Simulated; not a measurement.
# Run report: C₃H, single-point calculation

System: C₃H, multiplicity 2, SMILES [C]1=C=C1.
Method: UKS r2SCAN-D4/def2-TZVPP.

The geometry is a minimum found at another level. The geometry comes from this level: PBE0-D4/def2-TZVP.

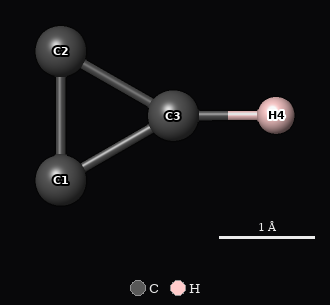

The structure (ball-and-stick view, seen on its broad side; atoms are numbered from 1 in the order of the input).

Results in brief

| quantity | value |
| --- | --- |
| outcome | converged |
| total energy | −3119.9107 eV |
| mean-field energy | −3119.8999 eV |
| dispersion energy | −0.0108 eV |
| ⟨S²⟩ | 0.758 |
| SCF solution under orbital rotations | stable |
| hardware | 2 threads of Arm Neoverse V2, 108 GiB of memory available, shared host |
| wall time | 2.7 s (CPU time 4.9 s) |
| peak memory | 0.17 GiB |

Input
```yaml
crystal:
  periodic: [false, false, false]
  atoms:
    - {symbol: C, position_ang: [0.201381, 0.095939, 1.076070]}
    - {symbol: C, position_ang: [-0.568296, 0.895791, 0.287558]}
    - {symbol: C, position_ang: [0.068452, -0.184975, -0.254251]}
    - {symbol: H, position_ang: [0.298463, -0.806746, -1.109377]}
basis:
  gaussian: {orbitals: def2-TZVPP}
magnetization: {spin_polarized: true, initial_magnetization: 1}
hamiltonian: {xc: r2scan, dispersion: d4}
```

Launch command:
```bash
dft run in.yaml --threads 2 --pin off --events-out ev --progress --plain --max-ram 4352MiB
```

What the program printed
```
Functional definition: r2SCAN
  name "r2SCAN"
  cite "Furness, Kaplan, Ning, Perdew & Sun, J. Phys. Chem. Lett. 11, 8208 (2020) doi:10.1021/acs.jpclett.0c02405"
  cite "Furness, Kaplan, Ning, Perdew & Sun, J. Phys. Chem. Lett. 11, 9248 (2020) doi:10.1021/acs.jpclett.0c03077"
  parent r2scan
  parameter k0 = 0.174
  parameter k1 = 0.065
  parameter a1 = 4.9479
  exchange = r2scan_x(k0 = k0, k1 = k1, a1 = a1)
  correlation = r2scan_c
599 factors; their error is unknown
mean field evaluation 1: about -3115.8723 eV, gradient 2.9e1 eV
mean field evaluation 2: about -3115.9821 eV, gradient 2.8e1 eV
mean field evaluation 4: about -3119.8859 eV, gradient 2.4e0 eV
mean field evaluation 8: about -3119.8999 eV, gradient 8.4e-2 eV
mean field evaluation 16: about -3119.8999 eV, gradient 7.6e-5 eV
mean field -3119.89990759 eV, -114.6542068597 hartree, gradient 7.6e-5 eV, S^2 0.758076; 1 other end points of the search recorded, 0 dependent functions left out
reference -3119.89991746 eV, -114.6542072226 hartree; 10, 9 occupied and 97, 98 virtual orbitals, 599 factors
Total energy: -3119.91073658 eV, -114.6546048177 hartree
```
